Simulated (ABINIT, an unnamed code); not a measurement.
# One crystal, two programs: phonons of Au

Gold (Au), cubic, space group Fm3̄m (No. 225); a = 4.080 Å. All runs use PBEsol.

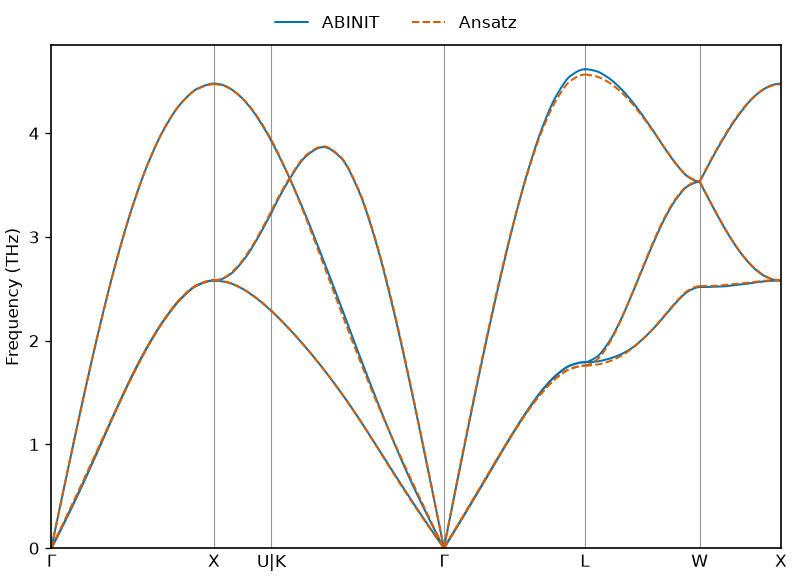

| branch at W | ABINIT (THz) | unnamed code (THz) |
| --- | --- | --- |
| 1 | 2.52 | 2.53 |
| 2 | 3.53 | 3.54 |
| 3 | 3.53 | 3.54 |

The largest difference at the labelled points that lie on all the meshes is 0.05 THz, at L between ABINIT and the unnamed code: 1.1 % of the highest frequency. Besides the program, at least the pseudopotentials, the smearing, the cutoffs and the k-point meshes differ between the runs.

Values given without a source come from calculations.

Measured cost of this study's runs, whether or not they are used above (PBEsol, Au, 1 atom), on shared hosts:

| program | run | k-mesh | cutoff | q-mesh | hardware | wall time |
| --- | --- | --- | --- | --- | --- | --- |
| unnamed code | DFPT phonons | 24×24×24 | 420 eV | 4×4×4 | 4 threads of Arm Neoverse V2 | 4.8 min |

Each time is that of one step. Some steps read the files of earlier runs, which need not all be listed here.
